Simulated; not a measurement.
Run report: YbNi2B2C, geometry relaxation (part 1 of 2)

System: YbNi2B2C (6 atoms in the cell).
Method: DFT, PBE, plane waves, PAW, no spin polarisation.

The structure derives from a Materials Project entry.

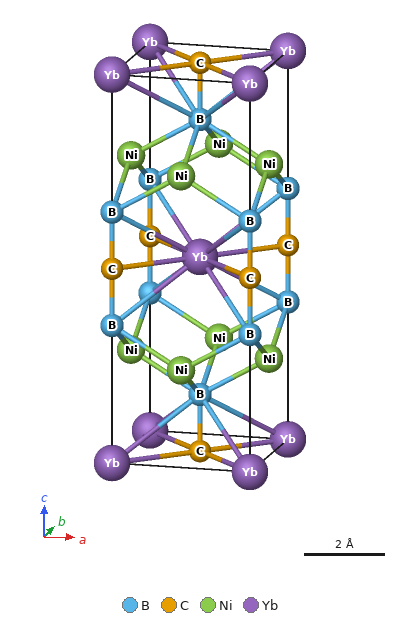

Fig. 1: The input geometry (ball-and-stick view of the cell 2 times as large as that of the calculation, set on its symmetry axes, seen slightly off an axis). An atom can appear more than once, as a periodic image.

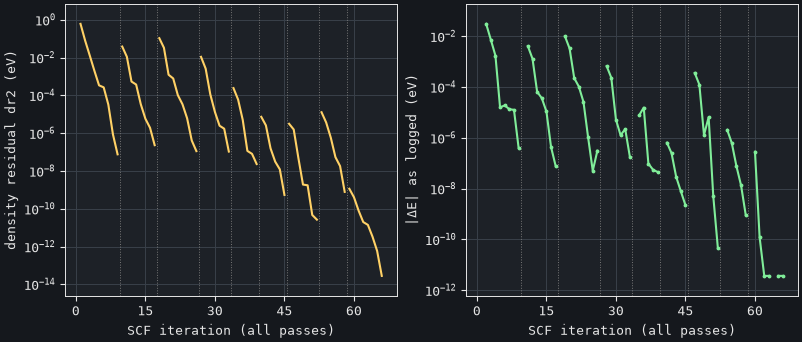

Fig. 2: Convergence of the self-consistent field: density residual dr2 and size of the energy change against the SCF iteration. The dotted lines part the SCF passes of the relaxation: geometry steps, rejected trials and re-solves on a re-selected basis. The 9 passes take 6 to 9 iterations each, 66 in all.

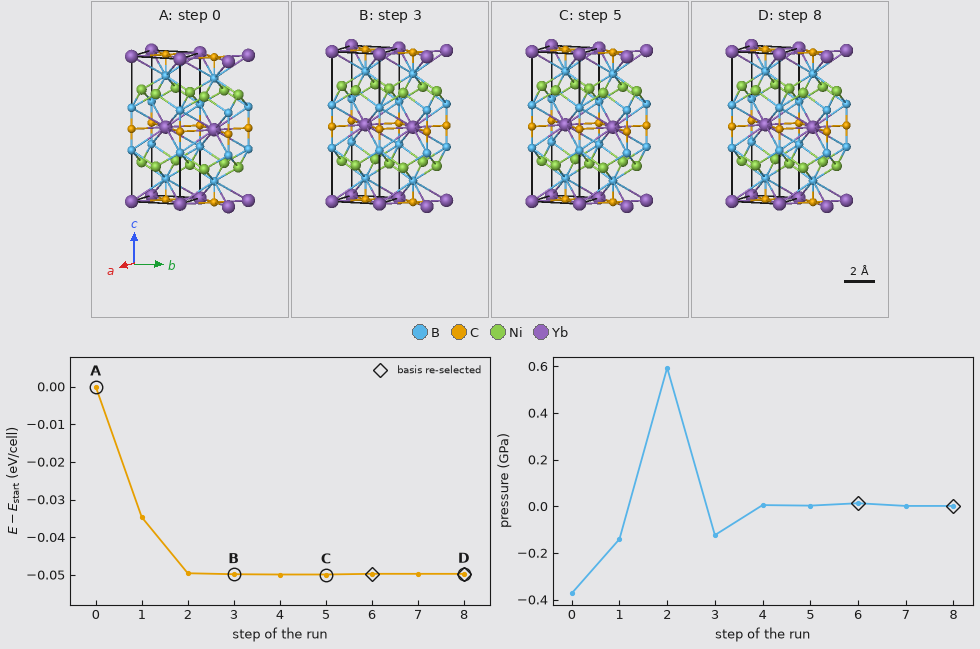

Fig. 3: Frames of the relaxation (ball-and-stick view of the cell 2 times as large as that of the calculation, set on its symmetry axes, repeated 1 × 2 × 1, seen slightly off an axis) above the curves, on which the letters mark them (the first geometry is step 0 here and step 1 in the log).

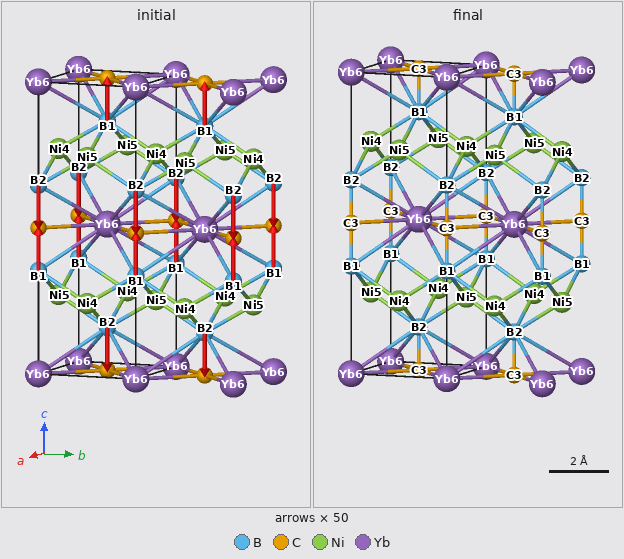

Fig. 4: Before (left) and after (right) the relaxation, at one scale (ball-and-stick view of the cell 2 times as large as that of the calculation, set on its symmetry axes, repeated 1 × 2 × 1, seen slightly off an axis). The red arrows give the displacements (without the part carried along by the change of the cell), magnified 50 times. The energy falls by 49.7 meV per cell of the calculation in 6 geometry steps. The largest force component goes from 0.3 to 0.0002 eV/Å. Pressure: −0.37 GPa at the start and 0.00 GPa at the end. 1 further SCF at an unchanged geometry re-selected the plane-wave basis for the new cell. The largest moves relative to the cell, 0.031 Å, are those of B1 and B2. Ni and C and Yb stay in place. The drawn cell changes as follows: a = b 3.597 → 3.527 Å (−1.9 %), c 10.052 → 10.377 Å (+3.2 %); the volume changes by −0.8 %. Distances before and after: C3–Yb6 2.544 → 2.494 Å, B1–Yb6 2.937 → 2.902 Å, B1–C3 1.468 → 1.484 Å. Among the angles that change: B1–Ni5–B1 119.7° → 115.6°. The space group stays I4/mmm (No. 139). The energy change given includes the shifts at the re-selections in mid-walk, which come without any move. A last SCF at the same geometry on a re-selected plane-wave basis shifts the energy by next to nothing (0.0 meV per cell of the calculation). (Atoms are counted from 1 in the order of the input.)

The input that produced these results follows, with the program's output.

The input
```yaml
crystal:
  lattice:
    - [-1.79864998, 1.79864998, 5.02586446]
    - [1.79864998, -1.79864998, 5.02586446]
    - [1.79864998, 1.79864998, -5.02586446]
  atoms:
    - { symbol: B, position: [0.353978, 0.353978, 0.0] }
    - { symbol: B, position: [0.646022, 0.646022, 0.0] }
    - { symbol: C, position: [0.5, 0.5, 0.0] }
    - { symbol: Ni, position: [0.75, 0.25, 0.5] }
    - { symbol: Ni, position: [0.25, 0.75, 0.5] }
    - { symbol: Yb, position: [0.0, 0.0, 0.0] }
basis:
  ecutwfc: 420
  xc_grid: 3
kpoints:
  mp_grid: { grid: [12, 12, 12] }
hamiltonian:
  xc: pbe
scf:
  occupations: { method: gaussian, width: 0.05 }
output:
  forces: true
  eigenvalues: true
  stress: true
relax:
  adjacent_minimum: "off"
  f_tol: 0.005
  max_steps: 80
  cell: { stress_tol: 0.05 }
```

Run as:
```bash
dft run input.yaml --threads 8 --pin off --max-ram 14336MiB --backend cpu --events-out ev --progress --plain --runs-dir out
```

What the program printed
```
basis.fft_grid_basis auto: the FFT boxes are laid along the combinations [[1, 0, 1], [0, 1, 1], [0, 0, 1]] of the cell's own vectors, 3.597, 3.597 and 5.633 Å long. The dense box has 25×25×40 points. Along the cell's own vectors, as sized, it would have 40×40×40, 2.56 times as many. Of the 16 symmetry operations that the crystal satisfies within crystal.symmetry.tolerance (time reversal apart; of a slab, those that keep its plane) the dense box along the cell's own vectors carries 16, and the one as laid loses 12 of those. basis.fft_grid_basis: typed keeps the cell's own vectors: state it where this run's energies or levels are differenced outside the engine with another run's, or held beside a run that keeps those vectors.
Engine: dft, aarch64-unknown-linux-gnu
Pseudopotentials: kind: paw
Pseudopotential: B, paw, valence charge 3, recommended cutoff 420 eV (normal), B.paw
Pseudopotential: C, paw, valence charge 4, recommended cutoff 420 eV (normal), C.paw
Pseudopotential: Ni, paw, valence charge 18, recommended cutoff 420 eV (normal), Ni.paw
Pseudopotential: Yb, paw, valence charge 24, recommended cutoff 420 eV (normal), Yb.paw
Functional definition: PBE
  parameter kappa = 0.804
  parameter beta = 0.06672455060314922
  exchange = pbe_x(kappa = kappa, mu = beta*pi^2/3)
  correlation = pbe_c(beta = beta)
Crystal: 6 atoms, lattice volume = 65.038 Å³
Basis set: ecut = 420 eV, 1285 PW (Γ), FFT grids on a1+a3, a2+a3, a3, exchange–correlation on 75×75×120 points (27 copies of the dense FFT grid, shifted against one another)
Bands: 42, of which v1, the nominal top of the filled ones, is band 35 counted from 1 (34 counted from 0)
Symmetry: 16 space group operations
Space group: I4/mmm (ITA 139), of the structure as read, at distance tolerance 4.0e-5 Å
k-points: 163 of 1728
Non-local potential: B, projectors of the file, l = 0: 2, l = 1: 2, l = 2: 1
Non-local potential: C, projectors of the file, l = 0: 2, l = 1: 2, l = 2: 1
Non-local potential: Ni, projectors of the file, l = 0: 3, l = 1: 2, l = 2: 3, l = 3: 1
Non-local potential: Yb, projectors of the file, l = 0: 3, l = 1: 2, l = 2: 2, l = 3: 3
PAW form: soft (Blöchl's): semilocal exchange-correlation on the pseudo side does not see the compensation charge
PAW one-centre angular grid: B, 110 points (default); XC on 64 Gauss nodes
PAW one-centre angular grid: C, 110 points (default); XC on 64 Gauss nodes
PAW one-centre angular grid: Ni, 590 points (default); XC on 64 Gauss nodes
PAW one-centre angular grid: Yb, 590 points (default); XC on 64 Gauss nodes
Initial density: superposition of atomic densities (neutral atoms: chi_scale 0, normalization atom), corrected by the library's trained network
Initial wavefunctions: pseudopotential atomic-orbital guess
Functional: x = pbe(κ = 0.804, μ = 0.2195149727645171), c = pbe(β = 0.06672455060314922)
SCF iter   1: F=—  HF=-26039.853296 eV  |F-HF|=—  |Δ(HF+E_count)|=         —  Δρ=2.75e-2  dr2=6.06e-1  ethr=1.77e-3  ⟨swp⟩=6.3  Hψ=29886  notcnv=0  defer=21
preconditioner: auto → Kerker (q_TF=auto, 2.762 Å⁻¹)  [metal: Δε(μ)=0.005 eV  Ē_g=8.982 eV  σ=0.050 eV  W_gap=0.05  n_scr=24 (ndim 8)  ℏωp=33.2 eV  f_vac=0.000  D(μ)=1.66/eV (n_scr^D=10)]
SCF iter   2: F=—  HF=-26039.822631 eV  |F-HF|=—  |Δ(HF+E_count)|=   3.07e-2  Δρ=7.86e-3  dr2=7.85e-2  ethr=8.66e-4  ⟨swp⟩=2.0  Hψ=10869  notcnv=0  defer=100
SCF iter   3: F=—  HF=-26039.815270 eV  |F-HF|=—  |Δ(HF+E_count)|=   7.36e-3  Δρ=2.11e-3  dr2=1.27e-2  ethr=1.12e-4  ⟨swp⟩=1.9  Hψ=10012  notcnv=0  defer=339
SCF iter   4: F=—  HF=-26039.813543 eV  |F-HF|=—  |Δ(HF+E_count)|=   1.73e-3  Δρ=1.06e-3  dr2=1.98e-3  ethr=1.81e-5  ⟨swp⟩=2.1  Hψ=9605  notcnv=0  defer=339
SCF iter   5: F=—  HF=-26039.813527 eV  |F-HF|=—  |Δ(HF+E_count)|=   1.58e-5  Δρ=7.02e-4  dr2=3.38e-4  ethr=2.83e-6  ⟨swp⟩=2.0  Hψ=10602  notcnv=0  defer=339
SCF iter   6: F=—  HF=-26039.813508 eV  |F-HF|=—  |Δ(HF+E_count)|=   1.89e-5  Δρ=6.01e-4  dr2=2.65e-4  ethr=4.83e-7  ⟨swp⟩=2.0  Hψ=11575  notcnv=0  defer=339
SCF iter   7: F=—  HF=-26039.813495 eV  |F-HF|=—  |Δ(HF+E_count)|=   1.34e-5  Δρ=1.92e-4  dr2=3.25e-5  ethr=3.78e-7  ⟨swp⟩=1.1  Hψ=6525  notcnv=0  defer=339
SCF iter   8: F=—  HF=-26039.813482 eV  |F-HF|=—  |Δ(HF+E_count)|=   1.26e-5  Δρ=3.94e-5  dr2=8.57e-7  ethr=4.64e-8  ⟨swp⟩=2.2  Hψ=10248  notcnv=0  defer=341
SCF iter   9: F=-26039.813482 eV  HF=-26039.813482 eV  |F-HF|=8.20e-8  |Δ(HF+E_count)|=   4.06e-7  Δρ=1.00e-5  dr2=7.57e-8  ethr=1.43e-10  ⟨swp⟩=10.7  Hψ=45288  notcnv=0
SCF 1 converged in 9 iterations: F = -26039.813482 eV  dr2 = 7.57e-8
  greatest PAW one-centre occupation: 1.000 electrons in one spin orbital (limit 2), on the Ni atom at site 4 (counted from 0), in its partial waves of l = 1
relax step   1: F+E_penalty+E_count = -26039.81348187 eV  Δ(F+E_penalty+E_count) = +0.000e0 eV  max|allowed force component| = 2.998e-1 eV/Å  Δτ_max = 0.0000 Å  P = -0.373 GPa  Ω = 65.038 Å³  (9 SCF iters, dr2 threshold 1.00e-7 eV, accepted)
Crystal: 6 atoms, lattice volume = 64.752 Å³
Basis set: ecut = 420 eV, 1273 PW (Γ), FFT grids on a1+a3, a2+a3, a3, exchange–correlation on 75×75×120 points (27 copies of the dense FFT grid, shifted against one another)
Initial density: handed on by an earlier stage of this run
Initial wavefunctions: those handed on with the density
iter 1 solved again at ethr=5.35e-5 eV; its pass at ethr=3.10e-3 eV (dr2=3.75e-2 eV) is discarded
SCF iter   1: F=—  HF=-26039.853648 eV  |F-HF|=—  |Δ(HF+E_count)|=         —  Δρ=8.05e-3  dr2=3.82e-2  ethr=5.35e-5  ⟨swp⟩=2.4  Hψ=40272  notcnv=0
preconditioner: auto → Kerker (q_TF=auto, 2.764 Å⁻¹)  [metal: Δε(μ)=0.010 eV  Ē_g=8.944 eV  σ=0.050 eV  W_gap=0.11  n_scr=24 (ndim 8)  ℏωp=33.3 eV  f_vac=0.000  D(μ)=2.13/eV (n_scr^D=10)]
SCF iter   2: F=—  HF=-26039.849581 eV  |F-HF|=—  |Δ(HF+E_count)|=   4.07e-3  Δρ=3.76e-3  dr2=1.10e-2  ethr=5.35e-5  ⟨swp⟩=2.0  Hψ=7577  notcnv=0
SCF iter   3: F=—  HF=-26039.848277 eV  |F-HF|=—  |Δ(HF+E_count)|=   1.30e-3  Δρ=7.96e-4  dr2=5.37e-4  ethr=1.57e-5  ⟨swp⟩=2.0  Hψ=9579  notcnv=0
SCF iter   4: F=—  HF=-26039.848213 eV  |F-HF|=—  |Δ(HF+E_count)|=   6.46e-5  Δρ=6.70e-4  dr2=3.73e-4  ethr=7.67e-7  ⟨swp⟩=2.0  Hψ=11484  notcnv=0
SCF iter   5: F=—  HF=-26039.848176 eV  |F-HF|=—  |Δ(HF+E_count)|=   3.65e-5  Δρ=1.60e-4  dr2=3.41e-5  ethr=5.33e-7  ⟨swp⟩=1.4  Hψ=7052  notcnv=0
SCF iter   6: F=—  HF=-26039.848165 eV  |F-HF|=—  |Δ(HF+E_count)|=   1.09e-5  Δρ=7.34e-5  dr2=5.78e-6  ethr=4.88e-8  ⟨swp⟩=2.0  Hψ=12250  notcnv=0
SCF iter   7: F=—  HF=-26039.848165 eV  |F-HF|=—  |Δ(HF+E_count)|=   4.34e-7  Δρ=6.08e-5  dr2=1.92e-6  ethr=8.26e-9  ⟨swp⟩=2.0  Hψ=11508  notcnv=0
SCF iter   8: F=-26039.848165 eV  HF=-26039.848165 eV  |F-HF|=3.30e-7  |Δ(HF+E_count)|=   7.69e-8  Δρ=2.34e-5  dr2=2.31e-7  ethr=8.57e-10  ⟨swp⟩=6.5  Hψ=41585  notcnv=0
SCF 2 converged in 8 iterations: F = -26039.848165 eV  dr2 = 2.31e-7
relax step   2: F+E_penalty+E_count = -26039.84816471 eV  Δ(F+E_penalty+E_count) = -3.468e-2 eV  max|allowed force component| = 8.890e-2 eV/Å  Δτ_max = 0.0109 Å  P = -0.140 GPa  Ω = 64.752 Å³  energy of the carried Pulay correction = +3.114e-4 eV  (8 SCF iters, dr2 threshold 6.00e-7 eV, accepted)
Crystal: 6 atoms, lattice volume = 64.314 Å³
iter 1 solved again at ethr=1.51e-4 eV; its pass at ethr=3.10e-3 eV (dr2=1.06e-1 eV) is discarded
SCF iter   1: F=—  HF=-26039.876686 eV  |F-HF|=—  |Δ(HF+E_count)|=         —  Δρ=1.34e-2  dr2=1.06e-1  ethr=1.51e-4  ⟨swp⟩=2.4  Hψ=41992  notcnv=0
preconditioner: auto → Kerker (q_TF=auto, 2.767 Å⁻¹)  [metal: Δε(μ)=0.002 eV  Ē_g=8.979 eV  σ=0.050 eV  W_gap=0.03  n_scr=24 (ndim 8)  ℏωp=33.4 eV  f_vac=0.000  D(μ)=3.47/eV (n_scr^D=32)]
SCF iter   2: F=—  HF=-26039.866710 eV  |F-HF|=—  |Δ(HF+E_count)|=   9.98e-3  Δρ=6.75e-3  dr2=3.28e-2  ethr=1.51e-4  ⟨swp⟩=2.8  Hψ=8110  notcnv=0  defer=1
SCF iter   3: F=—  HF=-26039.863420 eV  |F-HF|=—  |Δ(HF+E_count)|=   3.29e-3  Δρ=1.62e-3  dr2=1.23e-3  ethr=4.69e-5  ⟨swp⟩=2.6  Hψ=10984  notcnv=0  defer=1
SCF iter   4: F=—  HF=-26039.863196 eV  |F-HF|=—  |Δ(HF+E_count)|=   2.24e-4  Δρ=9.48e-4  dr2=7.83e-4  ethr=1.76e-6  ⟨swp⟩=2.2  Hψ=12298  notcnv=0  defer=1
SCF iter   5: F=—  HF=-26039.863092 eV  |F-HF|=—  |Δ(HF+E_count)|=   1.04e-4  Δρ=2.28e-4  dr2=1.02e-4  ethr=1.12e-6  ⟨swp⟩=2.4  Hψ=11843  notcnv=0  defer=1
SCF iter   6: F=—  HF=-26039.863066 eV  |F-HF|=—  |Δ(HF+E_count)|=   2.57e-5  Δρ=1.58e-4  dr2=3.37e-5  ethr=1.45e-7  ⟨swp⟩=2.0  Hψ=11077  notcnv=0  defer=1
SCF iter   7: F=—  HF=-26039.863065 eV  |F-HF|=—  |Δ(HF+E_count)|=   1.03e-6  Δρ=9.01e-5  dr2=6.11e-6  ethr=4.81e-8  ⟨swp⟩=2.1  Hψ=11947  notcnv=0  defer=1
SCF iter   8: F=—  HF=-26039.863065 eV  |F-HF|=—  |Δ(HF+E_count)|=   5.03e-8  Δρ=3.48e-5  dr2=4.08e-7  ethr=8.57e-10  ⟨swp⟩=7.7  Hψ=46163  notcnv=0
SCF iter   9: F=-26039.863065 eV  HF=-26039.863065 eV  |F-HF|=1.47e-7  |Δ(HF+E_count)|=   3.11e-7  Δρ=1.59e-5  dr2=1.12e-7  ethr=5.83e-10  ⟨swp⟩=7.1  Hψ=37501  notcnv=0
SCF 3 converged in 9 iterations: F = -26039.863065 eV  dr2 = 1.12e-7
relax step   3: F+E_penalty+E_count = -26039.86306457 eV  Δ(F+E_penalty+E_count) = -1.490e-2 eV  max|allowed force component| = 9.804e-3 eV/Å  Δτ_max = 0.0201 Å  P = +0.593 GPa  Ω = 64.314 Å³  energy of the carried Pulay correction = +7.902e-4 eV  (9 SCF iters, dr2 threshold 6.00e-7 eV, accepted)
Crystal: 6 atoms, lattice volume = 64.583 Å³
Basis set: ecut = 420 eV, 1289 PW (Γ), FFT grids on a1+a3, a2+a3, a3, exchange–correlation on 75×75×120 points (27 copies of the dense FFT grid, shifted against one another)
iter 1 solved again at ethr=1.61e-5 eV; its pass at ethr=3.10e-3 eV (dr2=1.13e-2 eV) is discarded
SCF iter   1: F=—  HF=-26039.864216 eV  |F-HF|=—  |Δ(HF+E_count)|=         —  Δρ=4.10e-3  dr2=1.09e-2  ethr=1.61e-5  ⟨swp⟩=2.0  Hψ=33739  notcnv=0
preconditioner: auto → Kerker (q_TF=auto, 2.765 Å⁻¹)  [metal: Δε(μ)=0.005 eV  Ē_g=9.001 eV  σ=0.050 eV  W_gap=0.06  n_scr=24 (ndim 8)  ℏωp=33.3 eV  f_vac=0.000  D(μ)=2.50/eV (n_scr^D=24)]
SCF iter   2: F=—  HF=-26039.863552 eV  |F-HF|=—  |Δ(HF+E_count)|=   6.64e-4  Δρ=1.90e-3  dr2=2.59e-3  ethr=1.56e-5  ⟨swp⟩=1.0  Hψ=6855  notcnv=0
SCF iter   3: F=—  HF=-26039.863321 eV  |F-HF|=—  |Δ(HF+E_count)|=   2.31e-4  Δρ=3.25e-4  dr2=1.13e-4  ethr=3.70e-6  ⟨swp⟩=1.7  Hψ=7703  notcnv=0
SCF iter   4: F=—  HF=-26039.863326 eV  |F-HF|=—  |Δ(HF+E_count)|=   5.23e-6  Δρ=1.73e-4  dr2=1.32e-5  ethr=1.62e-7  ⟨swp⟩=2.2  Hψ=12414  notcnv=0
SCF iter   5: F=—  HF=-26039.863327 eV  |F-HF|=—  |Δ(HF+E_count)|=   1.27e-6  Δρ=8.08e-5  dr2=2.47e-6  ethr=1.89e-8  ⟨swp⟩=2.7  Hψ=11896  notcnv=0
SCF iter   6: F=—  HF=-26039.863325 eV  |F-HF|=—  |Δ(HF+E_count)|=   2.20e-6  Δρ=3.39e-5  dr2=1.72e-6  ethr=8.57e-10  ⟨swp⟩=9.3  Hψ=43732  notcnv=0
SCF iter   7: F=-26039.863325 eV  HF=-26039.863325 eV  |F-HF|=5.75e-8  |Δ(HF+E_count)|=   1.82e-7  Δρ=1.08e-5  dr2=1.06e-7  ethr=8.57e-10  ⟨swp⟩=4.8  Hψ=34151  notcnv=0
SCF 4 converged in 7 iterations: F = -26039.863325 eV  dr2 = 1.06e-7
relax step   4: F+E_penalty+E_count = -26039.86332499 eV  Δ(F+E_penalty+E_count) = -2.604e-4 eV  max|allowed force component| = 2.630e-2 eV/Å  Δτ_max = 0.0021 Å  P = -0.123 GPa  Ω = 64.583 Å³  energy of the carried Pulay correction = +4.952e-4 eV  (7 SCF iters, dr2 threshold 6.00e-7 eV, accepted)
Crystal: 6 atoms, lattice volume = 64.544 Å³
iter 1 solved again at ethr=3.50e-7 eV; its pass at ethr=3.10e-3 eV (dr2=2.45e-4 eV) is discarded
SCF iter   1: F=—  HF=-26039.863424 eV  |F-HF|=—  |Δ(HF+E_count)|=         —  Δρ=5.82e-4  dr2=2.42e-4  ethr=3.50e-7  ⟨swp⟩=2.0  Hψ=28076  notcnv=0
preconditioner: auto → Kerker (q_TF=auto, 2.765 Å⁻¹)  [metal: Δε(μ)=0.007 eV  Ē_g=8.994 eV  σ=0.050 eV  W_gap=0.07  n_scr=24 (ndim 8)  ℏωp=33.3 eV  f_vac=0.000  D(μ)=2.72/eV (n_scr^D=24)]
SCF iter   2: F=—  HF=-26039.863416 eV  |F-HF|=—  |Δ(HF+E_count)|=   7.64e-6  Δρ=2.78e-4  dr2=5.98e-5  ethr=3.45e-7  ⟨swp⟩=1.9  Hψ=7703  notcnv=0
SCF iter   3: F=—  HF=-26039.863401 eV  |F-HF|=—  |Δ(HF+E_count)|=   1.55e-5  Δρ=7.79e-5  dr2=5.04e-6  ethr=8.54e-8  ⟨swp⟩=2.0  Hψ=10838  notcnv=0
SCF iter   4: F=—  HF=-26039.863401 eV  |F-HF|=—  |Δ(HF+E_count)|=   9.58e-8  Δρ=1.97e-5  dr2=1.15e-7  ethr=7.21e-9  ⟨swp⟩=2.0  Hψ=10703  notcnv=0
iter 5 did not close the SCF: its close was put off for the readings that it lacked (scf_convergence_deferred on its scf_iter line)
SCF iter   5: F=-26039.863401 eV  HF=-26039.863401 eV  |F-HF|=1.53e-7  |Δ(HF+E_count)|=   5.54e-8  Δρ=1.38e-5  dr2=8.03e-8  ethr=1.64e-10  ⟨swp⟩=3.0  Hψ=14793  notcnv=0
SCF iter   6: F=-26039.863401 eV  HF=-26039.863401 eV  |F-HF|=2.05e-8  |Δ(HF+E_count)|=   4.49e-8  Δρ=4.78e-6  dr2=2.33e-8  ethr=1.15e-10  ⟨swp⟩=5.2  Hψ=38613  notcnv=0
SCF 5 converged in 6 iterations: F = -26039.863401 eV  dr2 = 2.33e-8
relax step   5: F+E_penalty+E_count = -26039.86340073 eV  Δ(F+E_penalty+E_count) = -7.574e-5 eV  max|allowed force component| = 7.164e-3 eV/Å  Δτ_max = 0.0005 Å  P = +0.005 GPa  Ω = 64.544 Å³  energy of the carried Pulay correction = +5.389e-4 eV  (6 SCF iters, dr2 threshold 1.22e-7 eV, accepted)
Crystal: 6 atoms, lattice volume = 64.547 Å³
iter 1 solved again at ethr=1.07e-8 eV; its pass at ethr=3.10e-3 eV (dr2=7.48e-6 eV) is discarded
```

Run time: the run behind this (6 atoms in its input) took 36 s on 8 threads of Arm Neoverse V2, with a peak memory of 0.76 GiB. The host was shared with other jobs. The program was a development build.
